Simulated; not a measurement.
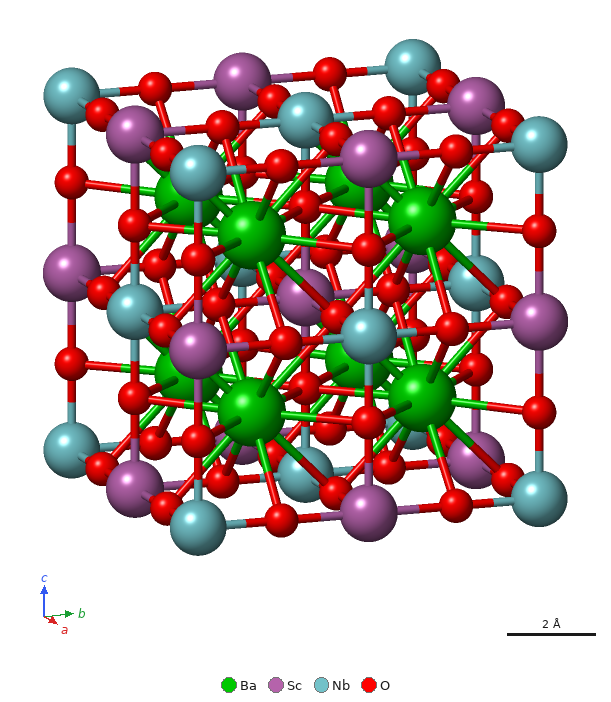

The structure (ball-and-stick view of the cell 4 times as large as that of the calculation, set on its symmetry axes, seen slightly off an axis).

## Ba$_{2}$ScNbO$_{6}$: single-point calculation

- system: Ba$_{2}$ScNbO$_{6}$ (Fm-3m, 10 atoms in the cell)
- method: DFT, PBE, plane waves, PAW, no spin polarisation

The structure derives from a Materials Project entry.

The input:
```yaml
crystal:
  lattice:
    - [0.0, 4.14417038, 4.14417038]
    - [4.14417038, 0.0, 4.14417038]
    - [4.14417038, 4.14417038, 0.0]
  atoms:
    - { symbol: Ba, position: [0.25, 0.25, 0.25] }
    - { symbol: Ba, position: [0.75, 0.75, 0.75] }
    - { symbol: Sc, position: [0.5, 0.5, 0.5] }
    - { symbol: Nb, position: [0.0, 0.0, 0.0] }
    - { symbol: O, position: [0.75617541, 0.24382459, 0.24382459] }
    - { symbol: O, position: [0.24382459, 0.75617541, 0.75617541] }
    - { symbol: O, position: [0.24382459, 0.75617541, 0.24382459] }
    - { symbol: O, position: [0.75617541, 0.24382459, 0.75617541] }
    - { symbol: O, position: [0.24382459, 0.24382459, 0.75617541] }
    - { symbol: O, position: [0.75617541, 0.75617541, 0.24382459] }
basis:
  ecutwfc: 420
kpoints:
  mp_grid: { grid: [4, 4, 4] }
hamiltonian:
  xc: pbe
scf:
  occupations: { method: gaussian, width: 0.1 }
output:
  forces: true
  stress: true
  eigenvalues: true
```

Launched with:
```bash
dft run input.yaml --threads 1 --pin off --max-ram 2560MiB --backend cpu --events-out ev --progress --plain --runs-dir out
```

What the program printed:
```
Engine: dft, x86_64-unknown-linux-gnu
Pseudopotentials: kind: paw
Pseudopotential: Ba, paw, valence charge 10, recommended cutoff 420 eV (normal), Ba.paw
Pseudopotential: Sc, paw, valence charge 11, recommended cutoff 420 eV (normal), Sc.paw
Pseudopotential: Nb, paw, valence charge 13, recommended cutoff 420 eV (normal), Nb.paw
Pseudopotential: O, paw, valence charge 6, recommended cutoff 420 eV (normal), O.paw
Functional definition: PBE
  parameter kappa = 0.804
  parameter beta = 0.06672455060314922
  exchange = pbe_x(kappa = kappa, mu = beta*pi^2/3)
  correlation = pbe_c(beta = beta)
Crystal: 10 atoms, lattice volume = 142.345 Å³
Basis set: ecut = 420 eV, 2733 PW (Γ), exchange–correlation on 80×80×80 points (8 copies of the dense FFT grid, shifted against one another)
Bands: 50, of which v1, the nominal top of the filled ones, is band 40 counted from 1 (39 counted from 0)
Symmetry: 48 space group operations
Space group: Fm-3m (ITA 225), of the structure as read, at distance tolerance 5.2e-5 Å
k-points: 8 of 64
Non-local potential: Ba, projectors of the file, l = 0: 3, l = 1: 2, l = 2: 2, l = 3: 2
Non-local potential: Sc, projectors of the file, l = 0: 3, l = 1: 2, l = 2: 3, l = 3: 1
Non-local potential: Nb, projectors of the file, l = 0: 3, l = 1: 2, l = 2: 2, l = 3: 1
Non-local potential: O, projectors of the file, l = 0: 2, l = 1: 2, l = 2: 1
PAW form: soft (Blöchl's): semilocal exchange-correlation on the pseudo side does not see the compensation charge
PAW one-centre angular grid: Ba, 194 points (default); XC on 64 Gauss nodes
PAW one-centre angular grid: Sc, 590 points (default); XC on 64 Gauss nodes
PAW one-centre angular grid: Nb, 590 points (default); XC on 64 Gauss nodes
PAW one-centre angular grid: O, 110 points (default); XC on 64 Gauss nodes
Initial density: superposition of atomic densities (neutral atoms: chi_scale 0, normalization atom), corrected by the library's trained network
Initial wavefunctions: pseudopotential atomic-orbital guess
Functional: x = pbe(κ = 0.804, μ = 0.2195149727645171), c = pbe(β = 0.06672455060314922)
SCF iter   1: F=—  HF=-22008.169972 eV  |F-HF|=—  |Δ(HF+E_count)|=         —  Δρ=8.75e-4  dr2=1.09e-3  ethr=1.77e-3  ⟨swp⟩=7.9  Hψ=1704  notcnv=0
preconditioner: auto → Resta (q_TF=auto, 2.478 Å⁻¹)  ε∞=4.2  [insulator: Δε(μ)=2.700 eV  Ē_g=14.464 eV  σ=0.100 eV  W_gap=1.00  n_scr=26 (ndim 8)  ℏωp=26.0 eV  f_vac=0.000  D(μ)=0.00/eV (n_scr^D=0)  ε∞_Penn≈4.2]
SCF iter   2: F=—  HF=-22008.170395 eV  |F-HF|=—  |Δ(HF+E_count)|=   4.24e-4  Δρ=4.61e-4  dr2=3.57e-4  ethr=1.37e-6  ⟨swp⟩=2.2  Hψ=785  notcnv=0
SCF iter   3: F=—  HF=-22008.170605 eV  |F-HF|=—  |Δ(HF+E_count)|=   2.10e-4  Δρ=1.53e-4  dr2=2.27e-5  ethr=4.46e-7  ⟨swp⟩=2.0  Hψ=672  notcnv=0
automatic band count: iteration 3 solves 49 bands in place of 50: the levels show a gap, and the empty bands left out lie too high to hold charge; the band table lists the bands solved (type scf.n_extra_bands for more)
SCF iter   4: F=—  HF=-22008.170505 eV  |F-HF|=—  |Δ(HF+E_count)|=   1.00e-4  Δρ=3.18e-5  dr2=8.57e-7  ethr=2.83e-8  ⟨swp⟩=2.0  Hψ=683  notcnv=0
SCF iter   5: F=—  HF=-22008.170505 eV  |F-HF|=—  |Δ(HF+E_count)|=   1.67e-7  Δρ=1.17e-5  dr2=1.50e-7  ethr=1.07e-9  ⟨swp⟩=2.5  Hψ=688  notcnv=0
SCF iter   6: F=-22008.170505 eV  HF=-22008.170505 eV  |F-HF|=3.57e-10  |Δ(HF+E_count)|=   1.53e-8  Δρ=1.69e-6  dr2=5.23e-9  ethr=1.25e-10  ⟨swp⟩=10.0  Hψ=1865  notcnv=0
SCF 1 converged in 6 iterations: F = -22008.170505 eV  dr2 = 5.23e-9
  greatest PAW one-centre occupation: 0.999 electrons in one spin orbital (limit 2), on the Nb atom at site 3 (counted from 0), in its partial waves of l = 0
```

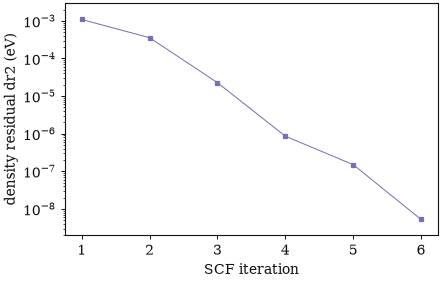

Convergence of the self-consistent field: density residual dr2 against the SCF iteration. The residual falls at every step.

```
SCF converged after 6 iterations
Free energy (F): -22008.170505 eV
Harris-Foulkes:  -22008.170505 eV  (|F-HF|=3.57e-10)
Internal energy: -22008.170505 eV  (E = F + TS)
E sigma→0 (E₀):  -22008.170505 eV
Fermi energy:    10.983297 eV
--- Per-component energies (eV) ---
  E_band       = -256.628027
  E_kinetic    = 2048.355676
  E_local      = -4232.672477  (includes V_loc(G=0)·N_el)
  E_nonlocal   = 592.819396
  E_hartree    = 1513.236185
  E_xc         = -1066.572213
  E_vxc        = -1188.491187  (∫ρ·V_xc dr)
  E_paw        = -15424.360780  (= ΣΔE_a)
  E_vpaw       = -503.125011  (= ΣTr[D̂ρ^β])
  E_aug_tail   = 0.014741  (compensation charges beyond the density's cutoff)
  E_ewald      = -5438.991032
  E_smearing   = -0.000000  (= −TS)
  E_closure    = -0.000000  (closes the sum)
  Σ components = -22008.170505   (vs F -22008.170505, Δ=0.00e0)
--- Forces (eV/Å), atoms counted from 1 ---
  atom   1  Ba    -0.00000000     0.00000000     0.00000000
  atom   2  Ba     0.00000000    -0.00000000    -0.00000000
  atom   3  Sc     0.00000000    -0.00000000    -0.00000000
  atom   4  Nb    -0.00000000     0.00000000    -0.00000000
  atom   5  O     -0.28092638    -0.00000000    -0.00000000
  atom   6  O      0.28092638     0.00000000     0.00000000
  atom   7  O      0.00000000    -0.28092638     0.00000000
  atom   8  O     -0.00000000     0.28092638    -0.00000000
  atom   9  O     -0.00000000     0.00000000    -0.28092638
  atom  10  O      0.00000000     0.00000000     0.28092638
  max |Σ_I F_I| component: 2.78e-16 eV/Å
--- Stress (GPa, compression-positive) ---
       -0.468157       0.000000      -0.000000
        0.000000      -0.468157      -0.000000
       -0.000000      -0.000000      -0.468157
  P = ⅓ Tr σ = -0.4682 GPa (-4.682 kbar)
--- Band table (eV; the first three rows and the last of 8) ---
  k-point 0: bands = ["-44.9802", "-37.6863", "-21.1146", "-21.1146", "-21.1146", "-16.4027", "-16.4027", "-16.4027", "-15.4017", "-15.2456", "-6.9095", "-6.4866", "-6.4866", "-5.8910", "-5.8910", "-5.8910", "-1.0876", "-1.0876", "-1.0876", "-0.5553", "-0.5553", "-0.5553", "5.8087", "5.8548", "5.8548", "6.9989", "6.9989", "6.9989", "7.8165", "7.8165", "7.8165", "8.6157", "8.6157", "8.6157", "9.4041", "9.4041", "9.4041", "9.6329", "9.6329", "9.6329", "12.3337", "12.3337", "12.3337", "14.5232", "14.5232", "15.5192", "15.5192", "15.5192", "15.6125"]
  k-point 1: bands = ["-44.9802", "-37.6863", "-21.1154", "-21.1146", "-21.1146", "-16.4094", "-16.4036", "-16.4036", "-15.3673", "-15.2636", "-6.8621", "-6.4417", "-6.4417", "-6.1211", "-5.9663", "-5.9663", "-0.9478", "-0.9478", "-0.7477", "-0.5666", "-0.5666", "-0.3978", "6.0549", "6.0549", "6.1095", "6.6680", "6.9628", "6.9628", "7.3115", "7.7071", "7.7071", "8.1418", "8.1418", "8.6599", "8.7454", "9.1083", "9.1083", "9.3349", "9.3349", "9.4757", "12.7877", "12.8402", "12.8402", "15.1074", "15.1218", "15.1218", "15.2641", "15.2641", "16.2184"]
  k-point 2: bands = ["-44.9802", "-37.6863", "-21.1162", "-21.1145", "-21.1145", "-16.4154", "-16.4044", "-16.4044", "-15.3115", "-15.3036", "-6.7300", "-6.4257", "-6.3772", "-6.3772", "-6.0606", "-6.0606", "-0.7106", "-0.7106", "-0.6733", "-0.6733", "-0.3155", "-0.3037", "6.1159", "6.3234", "6.3234", "6.6892", "6.9182", "6.9182", "7.1153", "7.5135", "7.5135", "7.6418", "7.7612", "7.7612", "8.8952", "8.8952", "9.0014", "9.0272", "9.0272", "9.1924", "13.3775", "13.3775", "13.3862", "14.6478", "14.6478", "14.7764", "16.6596", "16.6596", "16.7254"]
  k-point 7: bands = ["-44.9802", "-37.6863", "-21.1159", "-21.1159", "-21.1148", "-16.4094", "-16.4094", "-16.4050", "-15.3021", "-15.3021", "-6.8789", "-6.7981", "-6.4016", "-6.1586", "-5.9379", "-5.9379", "-0.5496", "-0.5496", "-0.4885", "-0.4705", "-0.4003", "-0.3834", "5.5199", "6.0372", "6.2639", "6.2639", "6.5026", "6.9315", "7.2777", "7.4219", "7.4219", "8.0627", "8.3326", "8.3326", "8.5400", "8.6016", "8.6594", "8.6594", "9.2059", "9.2059", "13.2402", "13.2402", "13.8530", "15.0103", "15.0103", "15.0633", "16.0753", "16.1601", "16.8438"]
```

Summary:

```csv
quantity,value
outcome,converged
space group (tolerance 0.01 Å),Fm-3m (225)
electrons treated,80
free energy,−22008.1705 eV
Fermi energy,10.983 eV
gap on the k-point mesh,2.70 eV
pressure,−0.47 GPa
largest force (length of the vector),0.281 eV/Å
hardware,"1 thread of AMD EPYC (Zen 3), 189 GiB of memory available, shared host"
wall time,11 s
peak memory,0.45 GiB
```

Notes:

These settings are looser than, or depart from, a standard set-up, so the numbers are not reference values for this system. The k-point mesh is coarse (a preliminary or cheap run), so energies and forces are approximate.
